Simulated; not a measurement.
# Bands by layer and vacuum level of trilayer GaS, part 2 of 4

Aim: the bands that angle-resolved photoemission would see on trilayer GaS, and the vacuum level.

DFT, PBEsol, plane-wave PAW, default files, scalar-relativistic (the session's first sound run).

So far, gap on the k-mesh (eV): step 2 (the crystal that the slab is cut from) 1.46.

## Step 3: Relaxing the atoms

System of this step: GaS. The cell holds 12 atoms: 6 S and 6 Ga. Its edges and angles: a = 3.585 Å, b = 3.585 Å, c = 35.150 Å, α = 90.0°, β = 90.0°, γ = 120.0°. It derives from GaS. How the cell was made: sheets cut from a layered crystal; 3 sheets. Regions: L1, 1 atom (1 S); L2, 1 atom (1 Ga); L3, 1 atom (1 Ga); mid, 2 atoms (2 Ga); rest, 7 atoms (5 S and 2 Ga). Vacuum lies along c.

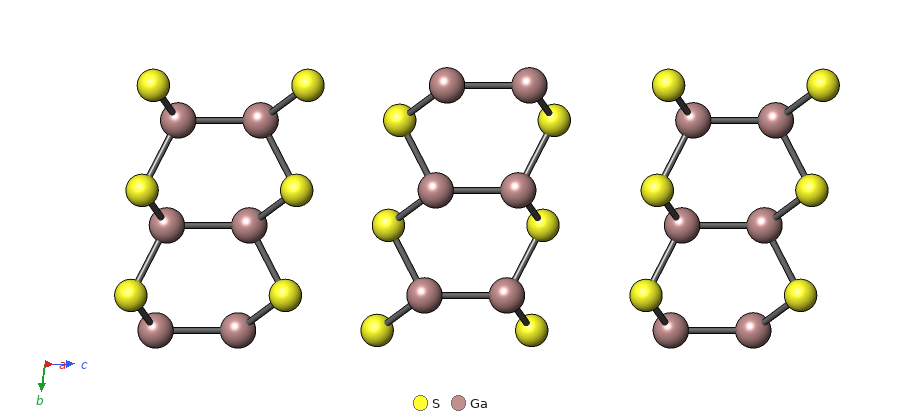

The cell of this step (sulfur yellow, gallium pink). 1×3×1 cells are drawn.

Levels and vacuum steps follow bond lengths, so the atoms are relaxed first. A dispersion term is on, which sets the spacing of the sheets.

The input, input.yaml:

```yaml
crystal:
  lattice:
    - [3.585, 0.0, 0.0]
    - [-1.7925, 3.104701073, 0.0]
    - [0.0, 0.0, 35.15]
  atoms:
    - { symbol: S, position: [0.666666667, 0.333333333, 0.786628734] }
    - { symbol: Ga, position: [0.333333333, 0.666666667, 0.755761024] }
    - { symbol: Ga, position: [0.333333333, 0.666666667, 0.685206259] }
    - { symbol: S, position: [0.666666667, 0.333333333, 0.654338549] }
    - { symbol: S, position: [0.333333333, 0.666666667, 0.566145092] }
    - { symbol: Ga, position: [0.666666667, 0.333333333, 0.535277383] }
    - { symbol: Ga, position: [0.666666667, 0.333333333, 0.464722617] }
    - { symbol: S, position: [0.333333333, 0.666666667, 0.433854908] }
    - { symbol: S, position: [0.666666667, 0.333333333, 0.345661451] }
    - { symbol: Ga, position: [0.333333333, 0.666666667, 0.314793741] }
    - { symbol: Ga, position: [0.333333333, 0.666666667, 0.244238976] }
    - { symbol: S, position: [0.666666667, 0.333333333, 0.213371266] }
kpoints:
  mp_grid: { grid: [6, 6, 1] }
scf:
  occupations: { method: fermi_dirac, width: 0.02 }
  n_extra_bands: 11
hamiltonian:
  xc: pbesol
  pseudopotentials: { kind: paw }
  dispersion: d3bj
output:
  forces: true
  write_potential: true
  volumetric_format: []
relax:
  f_tol: 0.03
  max_steps: 45
```

Started as:

```
dft run input.yaml --threads 4 --pin off --max-ram 12288MiB --backend cpu --events-out ev --progress --plain --runs-dir out
```

Numbers of over 12 decimals in the logs are rounded to 6 here.

What it wrote:

```text
[...]
Crystal: 12 atoms, lattice volume = 391.232 Å³
Basis set: ecut = 420 eV, 7503 PW (Γ), exchange–correlation on 48×48×480 points (8 copies of the dense FFT grid, shifted against one another)
Bands: 68, of which v1, the nominal top of the filled ones, is band 57 counted from 1 (56 counted from 0)
Symmetry: 12 space group operations
[...]
k-points: 7 of 36 (time reversal used)
[...]
SCF iter   1: F=—  HF=-27779.052577 eV  |F-HF|=—  |Δ(HF+E_count)|=         —  Δρ=4.21e-3  dr2=1.57e-1  ethr=1.77e-3  ⟨swp⟩=7.3  Hψ=1895  notcnv=0
[...]
SCF iter   6: F=-27779.014937 eV  HF=-27779.014943 eV  |F-HF|=5.78e-6  |Δ(HF+E_count)|=   2.55e-5  Δρ=4.15e-5  dr2=5.28e-6  ethr=1.97e-8  ⟨swp⟩=11.3  Hψ=4938  notcnv=0
SCF 1 converged in 6 iterations: F = -27779.014937 eV  dr2 = 5.28e-6
[...]
relax step   1: F+E_penalty+E_count = -27779.01493719 eV  Δ(F+E_penalty+E_count) = +0.000e0 eV  max|allowed force component| = 2.465e-1 eV/Å  Δτ_max = 0.0000 Å  (6 SCF iters, dr2 threshold 2.25e-5 eV, accepted)
[...]
iter 1 solved again at ethr=1.81e-4 eV; its pass at ethr=3.10e-3 eV (dr2=2.06e-1 eV) is discarded
[...]
SCF iter   7: F=-27779.066360 eV  HF=-27779.066360 eV  |F-HF|=1.52e-7  |Δ(HF+E_count)|=   1.02e-6  Δρ=1.33e-5  dr2=7.76e-7  ethr=3.33e-9  ⟨swp⟩=10.9  Hψ=4643  notcnv=0
SCF 2 converged in 7 iterations: F = -27779.066360 eV  dr2 = 7.76e-7
[...]
relax step   2: F+E_penalty+E_count = -27779.06636023 eV  Δ(F+E_penalty+E_count) = -5.142e-2 eV  max|allowed force component| = 3.364e-2 eV/Å  Δτ_max = 0.1944 Å  (7 SCF iters, dr2 threshold 3.80e-6 eV, accepted)
SCF iter   1: F=—  HF=-27779.108011 eV  |F-HF|=—  |Δ(HF+E_count)|=         —  Δρ=1.17e-2  dr2=2.32e-1  ethr=2.07e-3  ⟨swp⟩=5.7  Hψ=1407  notcnv=0  defer=17
[...]
SCF iter   8: F=-27779.071399 eV  HF=-27779.071399 eV  |F-HF|=3.24e-8  |Δ(HF+E_count)|=   1.28e-7  Δρ=3.23e-6  dr2=6.05e-8  ethr=8.77e-11  ⟨swp⟩=10.0  Hψ=3854  notcnv=0
SCF 3 converged in 8 iterations: F = -27779.071399 eV  dr2 = 6.05e-8
relax step   3: F+E_penalty+E_count = -27779.07139861 eV  Δ(F+E_penalty+E_count) = -5.038e-3 eV  max|allowed force component| = 4.705e-2 eV/Å  Δτ_max = 0.1778 Å  (8 SCF iters, accepted)
SCF iter   1: F=—  HF=-27779.077857 eV  |F-HF|=—  |Δ(HF+E_count)|=         —  Δρ=4.22e-3  dr2=3.02e-2  ethr=2.51e-4  ⟨swp⟩=4.9  Hψ=1228  notcnv=0  defer=32
[...]
SCF iter   8: F=-27779.073076 eV  HF=-27779.073076 eV  |F-HF|=6.32e-9  |Δ(HF+E_count)|=   9.22e-9  Δρ=1.32e-6  dr2=9.65e-9  ethr=8.77e-11  ⟨swp⟩=9.0  Hψ=3392  notcnv=0
SCF 4 converged in 8 iterations: F = -27779.073076 eV  dr2 = 9.65e-9
relax step   4: F+E_penalty+E_count = -27779.07307582 eV  Δ(F+E_penalty+E_count) = -1.677e-3 eV  max|allowed force component| = 2.170e-2 eV/Å  Δτ_max = 0.0618 Å  (8 SCF iters, accepted)
NSCF: frozen V_eff on 7 k-points
the band table was solved once a step of the walk had ended and its energy, with any forces and stress, was formed, with the checks that follow a solve (2353 applications of the Hamiltonian). They found nothing against the state; the energy, forces and stress were not computed again (output.eigenvalues in the input reference)
SCF converged after 8 iterations
Free energy (F): -27779.073076 eV
[...]
Internal energy: -27779.073076 eV  (E = F + TS)
E sigma→0 (E₀):  -27779.073076 eV
Fermi energy:    2.939977 eV
[...]
--- Forces (eV/Å), atoms counted from 1 ---
  atom   1  S      0.00000000    -0.00000000     0.00249145
  atom   2  Ga    -0.00000000     0.00000000    -0.00295911
  atom   3  Ga    -0.00000000     0.00000000     0.00831590
  atom   4  S      0.00000000    -0.00000000    -0.01434775
  atom   5  S     -0.00000000     0.00000000     0.02170155
  atom   6  Ga     0.00000000    -0.00000000    -0.00524229
  atom   7  Ga     0.00000000    -0.00000000     0.00524229
  atom   8  S     -0.00000000     0.00000000    -0.02170155
  atom   9  S      0.00000000    -0.00000000     0.01434775
  atom  10  Ga    -0.00000000     0.00000000    -0.00831590
  atom  11  Ga    -0.00000000     0.00000000     0.00295911
  atom  12  S      0.00000000    -0.00000000    -0.00249145
  max |Σ_I F_I| component: 1.02e-16 eV/Å
--- Band table (eV; the first three rows and the last of 7) ---
  k-point 0: bands = [... 53 lower, 0.7935, 0.9754, 1.5458, 2.1578, 3.9499, 4.2411, 4.4901, 4.9276, ... 7 higher]
  k-point 1: bands = [... 53 lower, 0.4480, 1.3242, 1.6820, 2.0211, 5.0371, 5.0980, 5.1861, 5.2176, ... 7 higher]
  k-point 2: bands = [... 53 lower, -0.1268, 1.0194, 1.1073, 1.1628, 3.9832, 4.2007, 4.4348, 4.5417, ... 7 higher]
  k-point 6: bands = [... 53 lower, -0.0662, 0.2224, 0.3485, 0.3901, 3.9379, 4.1811, 4.4321, 5.4818, ... 7 higher]
--- Relaxed structure (4 steps of the walk, 4 accepted, 0 SCFs on fresh bases) ---
  F+E_penalty+E_count = -27779.07307582 eV   max|allowed force component| = 2.170e-2 eV/Å
  atoms:
    - { symbol: S, position: [0.666667, 0.333333, 0.777735] }
    - { symbol: Ga, position: [0.333333, 0.666667, 0.747241] }
    - { symbol: Ga, position: [0.333333, 0.666667, 0.678291] }
    - { symbol: S, position: [0.666667, 0.333333, 0.647962] }
    - { symbol: S, position: [0.333333, 0.666667, 0.564711] }
    - { symbol: Ga, position: [0.666667, 0.333333, 0.534427] }
    - { symbol: Ga, position: [0.666667, 0.333333, 0.465573] }
    - { symbol: S, position: [0.333333, 0.666667, 0.435289] }
    - { symbol: S, position: [0.666667, 0.333333, 0.352038] }
    - { symbol: Ga, position: [0.333333, 0.666667, 0.321709] }
    - { symbol: Ga, position: [0.333333, 0.666667, 0.252759] }
    - { symbol: S, position: [0.666667, 0.333333, 0.222265] }
```

Run time: 8.8 s. Hardware: 4 threads of Intel Xeon 6975P-C (Granite Rapids), shared host; peak memory 1.1 GiB.

The steps of the relaxation:

| step | energy less that of the first step (eV) | largest force component (eV/Å) |
| --- | --- | --- |
| 1 | 0.0000 | 0.2465 |
| 2 | -0.0514 | 0.0336 |
| 3 | -0.0565 | 0.0470 |
| 4 | -0.0581 | 0.0217 |

Forces are held to the 12 operations that the run works with; a distortion that breaks them can't arise in this run.

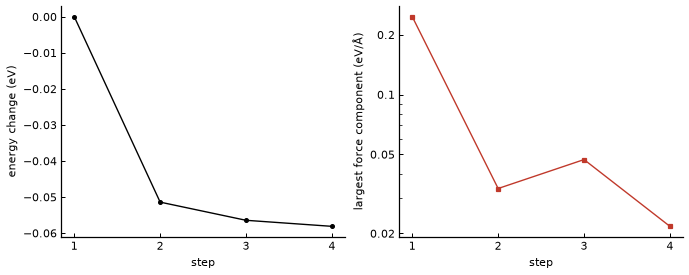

Energy and largest force along the relaxation.

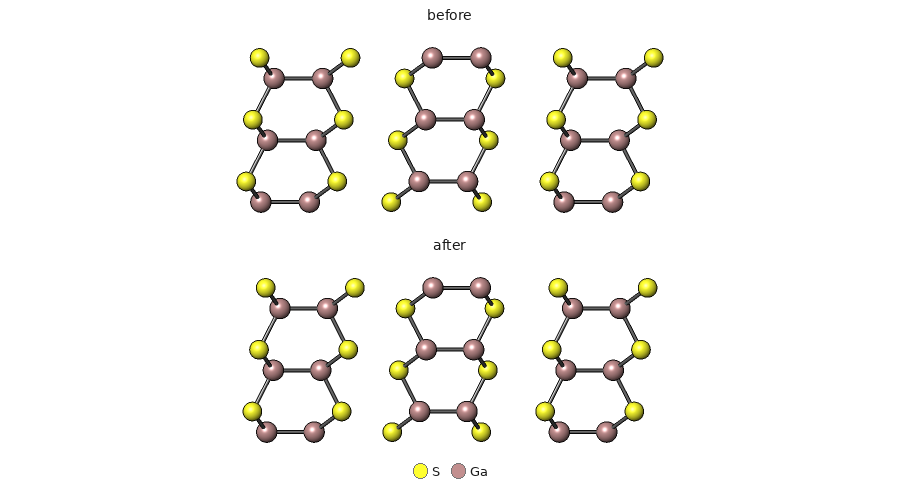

The structure before and after the relaxation, drawn at the same scale.

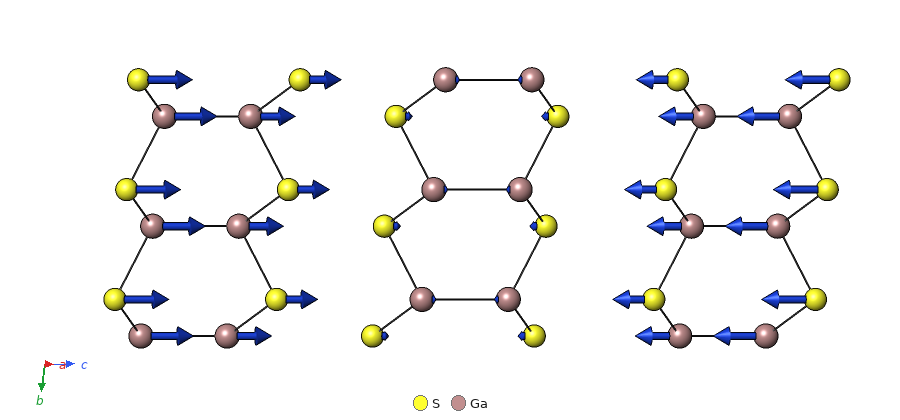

Displacements in the relaxation, exaggerated; the longest in the cell stands for 0.31 Å. 1×3×1 cells are drawn.

The atoms that moved most (Å):

| atom | dx | dy | dz | length |
| --- | --- | --- | --- | --- |
| S12 | 0.000 | 0.000 | 0.313 | 0.313 |
| S1 | 0.000 | 0.000 | -0.313 | 0.313 |
| Ga11 | 0.000 | 0.000 | 0.299 | 0.299 |
| Ga2 | 0.000 | 0.000 | -0.299 | 0.299 |
| Ga10 | 0.000 | 0.000 | 0.243 | 0.243 |
| Ga3 | 0.000 | 0.000 | -0.243 | 0.243 |
| S4 | 0.000 | 0.000 | -0.224 | 0.224 |
| S9 | 0.000 | 0.000 | 0.224 | 0.224 |

The relaxed structure:

```cif
data_structure
_symmetry_space_group_name_H-M 'P 1'
_symmetry_Int_Tables_number 1
_cell_length_a 3.5850
_cell_length_b 3.5850
_cell_length_c 35.1500
_cell_angle_alpha 90.000
_cell_angle_beta 90.000
_cell_angle_gamma 120.000
_cell_volume 391.23
loop_
_atom_site_label
_atom_site_type_symbol
_atom_site_fract_x
_atom_site_fract_y
_atom_site_fract_z
_atom_site_occupancy
S1 S 0.66667 0.33333 0.77773 1
Ga2 Ga 0.33333 0.66667 0.74724 1
Ga3 Ga 0.33333 0.66667 0.67829 1
S4 S 0.66667 0.33333 0.64796 1
S5 S 0.33333 0.66667 0.56471 1
Ga6 Ga 0.66667 0.33333 0.53443 1
Ga7 Ga 0.66667 0.33333 0.46557 1
S8 S 0.33333 0.66667 0.43529 1
S9 S 0.66667 0.33333 0.35204 1
Ga10 Ga 0.33333 0.66667 0.32171 1
Ga11 Ga 0.33333 0.66667 0.25276 1
S12 S 0.66667 0.33333 0.22227 1
```

A gap read on the k-mesh alone can miss the band edges.

This step gave:

```
free energy                                                         : -27779.0731 eV
Fermi energy                                                        : 2.940 eV
symmetry operations                                                 : 12
gap on the k-mesh                                                   : 1.586 eV
ionisation potential, upper face                                    : 5.652 eV
upper vacuum level less the lowest empty level (Kohn–Sham affinity) : 4.066 eV
ionisation potential, lower face                                    : 5.652 eV
```

The relaxation ends 4.8 meV an atom lower, with a largest force component of 0.022 eV/Å.

## Step 4: Bands by layer

The main run: bands along the zone's path, each state's share in the top and middle regions, the DOS and the planar potential.

The input, input.yaml:

```yaml
crystal:
  lattice:
    - [3.5850000002, 0.0, 0.0]
    - [-1.7925000001, 3.1047010728, 0.0]
    - [0.0, 0.0, 35.15]
  atoms:
    - { symbol: S, position: [0.6666666667, 0.3333333333, 0.7777345768] }
    - { symbol: Ga, position: [0.3333333333, 0.6666666667, 0.7472412867] }
    - { symbol: Ga, position: [0.3333333333, 0.6666666667, 0.6782910774] }
    - { symbol: S, position: [0.6666666667, 0.3333333333, 0.6479621696] }
    - { symbol: S, position: [0.3333333333, 0.6666666667, 0.5647114334] }
    - { symbol: Ga, position: [0.6666666667, 0.3333333333, 0.5344265706] }
    - { symbol: Ga, position: [0.6666666667, 0.3333333333, 0.4655734294] }
    - { symbol: S, position: [0.3333333333, 0.6666666667, 0.4352885666] }
    - { symbol: S, position: [0.6666666667, 0.3333333333, 0.3520378304] }
    - { symbol: Ga, position: [0.3333333333, 0.6666666667, 0.3217089226] }
    - { symbol: Ga, position: [0.3333333333, 0.6666666667, 0.2527587133] }
    - { symbol: S, position: [0.6666666667, 0.3333333333, 0.2222654232] }
kpoints:
  mp_grid: { grid: [12, 12, 1] }
scf:
  occupations: { method: fermi_dirac, width: 0.02 }
  n_extra_bands: 14
hamiltonian:
  xc: pbesol
  pseudopotentials: { kind: paw }
output:
  forces: true
  write_potential: true
  volumetric_format: []
  efg: { contact_densities: true }
  dos:
    projected: true
    de: 0.05
    e_range: [-30, 12]
    method: { smearing: { sigma: 0.12, scheme: gaussian } }
  eigenstates:
    kpoints:
      - [0.33333333, 0.33333333, 0.0]
      - [0.3125, 0.3125, 0.0]
      - [0.29166667, 0.29166667, 0.0]
      - [0.27083333, 0.27083333, 0.0]
      - [0.25, 0.25, 0.0]
      - [0.22916667, 0.22916667, 0.0]
      # [... 30 more points ...]
      - [0.375, 0.25, 0.0]
      - [0.35416667, 0.29166667, 0.0]
    e_range: [-8.0, 6.0]
    unfold:
      supercell_matrix: [[1, 0, 0], [0, 1, 0], [0, 0, 1]]
      layers:
        axis: 3
        edges: [0.108467, 0.287233, 0.435031, 0.564969, 0.712766, 0.891532]
```

What it wrote:

```text
[...]
Crystal: 12 atoms, lattice volume = 391.232 Å³
Basis set: ecut = 420 eV, 7503 PW (Γ), exchange–correlation on 48×48×480 points (8 copies of the dense FFT grid, shifted against one another)
Bands: 71, of which v1, the nominal top of the filled ones, is band 57 counted from 1 (56 counted from 0)
Symmetry: 12 space group operations
[...]
k-points: 19 of 144 (time reversal used)
[...]
SCF iter   1: F=—  HF=-27776.450722 eV  |F-HF|=—  |Δ(HF+E_count)|=         —  Δρ=4.30e-3  dr2=1.47e-1  ethr=1.77e-3  ⟨swp⟩=7.0  Hψ=5422  notcnv=0  defer=4
[...]
SCF iter   8: F=-27776.414501 eV  HF=-27776.414501 eV  |F-HF|=6.78e-8  |Δ(HF+E_count)|=   4.55e-7  Δρ=3.62e-6  dr2=4.53e-8  ethr=8.77e-11  ⟨swp⟩=18.2  Hψ=12585  notcnv=0
SCF 1 converged in 8 iterations: F = -27776.414501 eV  dr2 = 4.53e-8
[...]
WARN: The output density's exchange-correlation potential varies sharply where the density is thin. Do not read a vacuum level from v_tot or v_xc, or from such a field of the output density. On a cell that repeats whose density bears no net charge and no dipole along the vacuum's axis use v_es (v_loc + v_h of the components); under efield.dipole_correction with no amplitude use v_es + v_field, which holds any externa [...]
SCF converged after 8 iterations
Free energy (F): -27776.414501 eV
[...]
Internal energy: -27776.414501 eV  (E = F + TS)
E sigma→0 (E₀):  -27776.414501 eV
Fermi energy:    2.956797 eV
[...]
--- Forces (eV/Å), atoms counted from 1 ---
  atom   1  S      0.00000000     0.00000000     0.06465714
  atom   2  Ga    -0.00000000    -0.00000000     0.03921369
  atom   3  Ga     0.00000000    -0.00000000     0.03838598
  atom   4  S     -0.00000000     0.00000000    -0.00837406
  atom   5  S     -0.00000000    -0.00000000     0.02271052
  atom   6  Ga     0.00000000     0.00000000    -0.01875377
  atom   7  Ga     0.00000000     0.00000000     0.01875377
  atom   8  S     -0.00000000    -0.00000000    -0.02271052
  atom   9  S     -0.00000000     0.00000000     0.00837406
  atom  10  Ga     0.00000000    -0.00000000    -0.03838598
  atom  11  Ga    -0.00000000    -0.00000000    -0.03921369
  atom  12  S      0.00000000     0.00000000    -0.06465714
  max |Σ_I F_I| component: 7.40e-17 eV/Å
[...]
atom   1  S  V_zz =    -6.172990   η = 0.0000   by run symmetry: allowed
            electrostatic potential = -1627.883426 V   contact ρ = 19702.196385 e/Å³
  atom   2  Ga V_zz =    -7.971137   η = 0.0000   by run symmetry: allowed
            electrostatic potential = -4124.554750 V   contact ρ = 187048.375537 e/Å³
  atom   3  Ga V_zz =    -7.950314   η = 0.0000   by run symmetry: allowed
            electrostatic potential = -4124.533710 V   contact ρ = 187048.476251 e/Å³
  atom   4  S  V_zz =    -6.061403   η = 0.0000   by run symmetry: allowed
            electrostatic potential = -1627.843058 V   contact ρ = 19702.403399 e/Å³
  atom   5  S  V_zz =    -6.142819   η = 0.0000   by run symmetry: allowed
            electrostatic potential = -1627.843225 V   contact ρ = 19702.391396 e/Å³
  atom   6  Ga V_zz =    -7.951424   η = 0.0000   by run symmetry: allowed
            electrostatic potential = -4124.530962 V   contact ρ = 187048.537965 e/Å³
  atom   7  Ga V_zz =    -7.951424   η = 0.0000   by run symmetry: allowed
            electrostatic potential = -4124.530962 V   contact ρ = 187048.537965 e/Å³
  atom   8  S  V_zz =    -6.142819   η = 0.0000   by run symmetry: allowed
            electrostatic potential = -1627.843225 V   contact ρ = 19702.391396 e/Å³
  atom   9  S  V_zz =    -6.061403   η = 0.0000   by run symmetry: allowed
            electrostatic potential = -1627.843058 V   contact ρ = 19702.403399 e/Å³
  atom  10  Ga V_zz =    -7.950314   η = 0.0000   by run symmetry: allowed
            electrostatic potential = -4124.533710 V   contact ρ = 187048.476251 e/Å³
  atom  11  Ga V_zz =    -7.971137   η = 0.0000   by run symmetry: allowed
            electrostatic potential = -4124.554750 V   contact ρ = 187048.375537 e/Å³
  atom  12  S  V_zz =    -6.172990   η = 0.0000   by run symmetry: allowed
            electrostatic potential = -1627.883426 V   contact ρ = 19702.196385 e/Å³
--- Band table (eV; the first three rows and the last of 19) ---
  k-point 0: bands = [... 53 lower, 0.7904, 0.9741, 1.5440, 2.1562, 3.9488, 4.2396, 4.4892, 4.9270, ... 10 higher]
  k-point 1: bands = [... 53 lower, 0.6935, 1.1889, 1.6522, 2.1582, 4.4038, 4.6173, 4.8264, 5.3220, ... 10 higher]
  k-point 2: bands = [... 53 lower, 0.4452, 1.3227, 1.6801, 2.0196, 5.0358, 5.0966, 5.1850, 5.2169, ... 10 higher]
  k-point 18: bands = [... 53 lower, -0.0686, 0.2213, 0.3472, 0.3892, 3.9375, 4.1802, 4.4315, 5.4805, ... 10 higher]
```

It took 20 s on 4 threads; peak memory 1.6 GiB.

Numbers from this step:

| Quantity | Value |
| --- | --- |
| free energy | -27776.4145 eV |
| Fermi energy | 2.957 eV |
| gap on the k-mesh | 1.585 eV |
| share of occupied states in no projected shell | 0.0033 of the occupied states in the window |
| ionisation potential, upper face | 5.651 eV |
| ionisation potential, lower face | 5.651 eV |

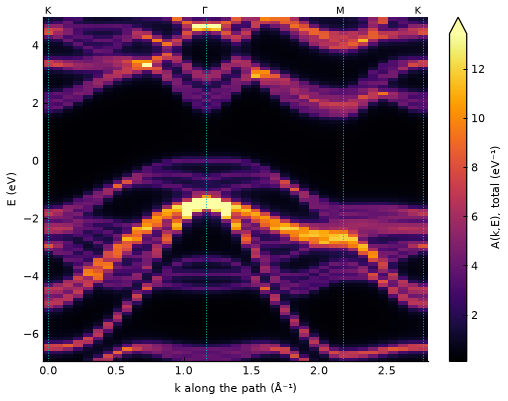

A(k,E), total over k along the path and E. Zero: valence-band maximum.

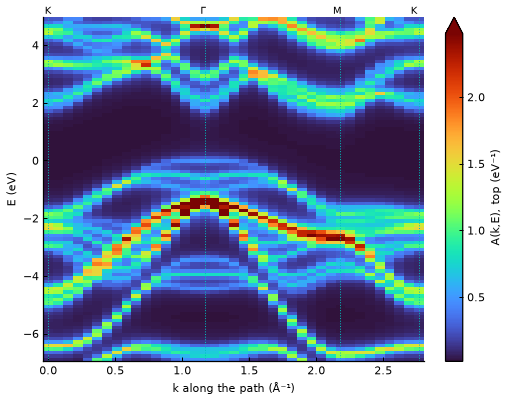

A(k,E), top over k along the path and E. Zero: valence-band maximum.

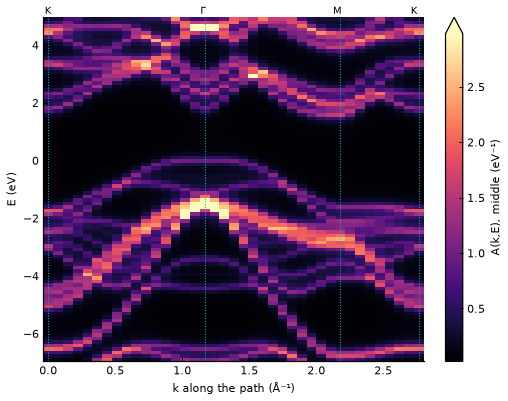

A(k,E), middle over k along the path and E. Zero: valence-band maximum.

(Part 2 of 4 ends here.)

[Logs are printed without paths, hosts, clocks, repeated set-up lines and the standing remarks that a program may print on its own settings, such as how far it seeks lower states.]

[Hosts, paths, dates, database ids (printed as entryN), source tags and the programs' standing remarks are cut or masked in the printed files.]

[Maps of the electrostatic potential energy from the program leave out the sawtooth potential of an applied field or a dipole correction, so their vacuum need not be flat; work functions include it.]
